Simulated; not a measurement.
**HF/def2-TZVPP run of CH3Cl (chloromethane)**

What is the vertical ionisation energy of CH3Cl (chloromethane) at HF/def2-TZVPP? 

The results are computed with an electronic-structure code.

44 further runs of the same task are left out: 44 set aside as unsound or not needed.

**The experiment to reproduce.**

NIST CCCBDB quotes, for the gas: vertical ionisation energy 11.29 eV.

The results are compared with them further down.

### Step 1. The structure to begin with

CH3Cl: 5 atoms, total charge 0, spin state singlet. As SMILES, `CCl`. The coordinates come from a PBE0-D4/def2-TZVP relaxation.

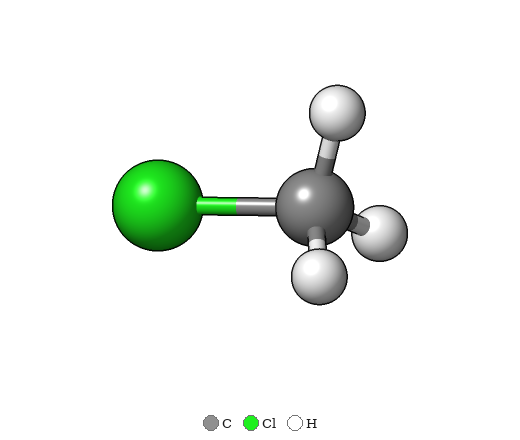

The structure, seen from a chosen angle (carbon grey, chlorine green, hydrogen white).

### Step 2. The energy at HF/def2-TZVPP

File in.yaml:

```yaml
crystal:
  periodic: [false, false, false]
  atoms:
    - {symbol: C, position_ang: [-0.120900, 0.010000, 0.051300]}
    - {symbol: Cl, position_ang: [1.469400, -0.290800, -0.672500]}
    - {symbol: H, position_ang: [-0.284800, -0.715400, 0.844700]}
    - {symbol: H, position_ang: [-0.880000, -0.097100, -0.720100]}
    - {symbol: H, position_ang: [-0.133800, 1.019700, 0.455100]}
basis:
  gaussian:
    orbitals: def2-TZVPP
hamiltonian:
  xc: hf
accuracy: high
output:
  orbitals: {seedname: orbitals}
```

Launch:

```sh
$ dft run in.yaml --threads 1 --pin off --max-ram 3480MiB --events-out events.jsonl --progress --plain --runs-dir runs
```

Log:

```text
Warning: RAYON_NUM_THREADS=1 ignored (pool sized by the plan → 1); use --threads N
Functional definition: HF
  name "HF"
  exchange = exact_x
  correlation = 0
1908 factors; integrals over basis functions are off by at most 4.0e-9 eV
mean field evaluation 1: about -13581.6767 eV, gradient 1.5e1 eV
mean field evaluation 2: about -13581.6799 eV, gradient 1.5e1 eV
mean field evaluation 4: about -13582.3108 eV, gradient 1.4e0 eV
mean field evaluation 8: about -13582.3173 eV, gradient 4.2e-5 eV
mean field -13582.31727388 eV, -499.1409533899 hartree, gradient 1.7e-8 eV, S^2 0.000000; 0 other end points of the search recorded, 0 dependent functions left out
reference -13582.31727388 eV, -499.1409533899 hartree; 13, 13 occupied and 102, 102 virtual orbitals, 1908 factors
Total energy: -13582.31727388 eV, -499.1409533899 hartree
```

Wall time 2.4 s (1 thread of Arm Neoverse V2, shared host); peak memory 0.27 GiB.

### Step 3. The doublet cation at the same level

File run.yaml:

```yaml
crystal:
  periodic: [false, false, false]
  atoms:
    - {symbol: C, position_ang: [-0.120900, 0.010000, 0.051300]}
    - {symbol: Cl, position_ang: [1.469400, -0.290800, -0.672500]}
    - {symbol: H, position_ang: [-0.284800, -0.715400, 0.844700]}
    - {symbol: H, position_ang: [-0.880000, -0.097100, -0.720100]}
    - {symbol: H, position_ang: [-0.133800, 1.019700, 0.455100]}
basis:
  gaussian: {orbitals: def2-TZVPP}
accuracy: high
total_charge: 1
hamiltonian: {xc: hf}
magnetization: {spin_polarized: true, initial_magnetization: 1}
output: {orbitals: {seedname: orbitals}}
```

Launch:

```sh
$ dft run run.yaml --threads 1 --pin off --max-ram 3480MiB --events-out events.jsonl --progress --plain --runs-dir runs
```

Log, cut to the lines that bear on the results:

```text
Warning: RAYON_NUM_THREADS=1 ignored (pool sized by the plan → 1); use --threads N
Functional definition: HF
  name "HF"
[...]
1908 factors; integrals over basis functions are off by at most 4.0e-9 eV
[...]
mean field -13572.05939346 eV, -498.7639832373 hartree, gradient 3.3e-8 eV, S^2 0.762411; 2 other end points of the search recorded, 0 dependent functions left out
reference -13572.05939346 eV, -498.7639832373 hartree; 13, 12 occupied and 102, 103 virtual orbitals, 1908 factors
Total energy: -13572.05939346 eV, -498.7639832373 hartree
```

Run time: 24 s. Hardware: 1 thread of Arm Neoverse V2, shared host; peak memory 0.33 GiB.

### Step 4. What came out

At HF/def2-TZVPP:

```
                                          quantity          value
                       singlet CH3Cl: total energy  -499.14095 Eh
                        singlet CH3Cl: HOMO energy      -11.81 eV
                        singlet CH3Cl: LUMO energy        3.89 eV
                      singlet CH3Cl: HOMO–LUMO gap       15.70 eV
                      doublet cation: total energy  -498.76398 Eh
doublet cation: HOMO energy (highest over α and β)      -20.47 eV
 doublet cation: LUMO energy (lowest over α and β)       -8.80 eV
                              doublet cation: ⟨S²⟩          0.762
vertical ionisation energy (to the doublet cation)      10.258 eV
```

**Reading.** The vertical ionisation energy comes to 10.26 eV (990 kJ/mol). −ε(HOMO) before ionisation, 11.81 eV, is 1.55 eV above this ionisation energy. The measured vertical value is 11.29 eV (NIST CCCBDB): this level is 1.03 eV (9 %) too low.
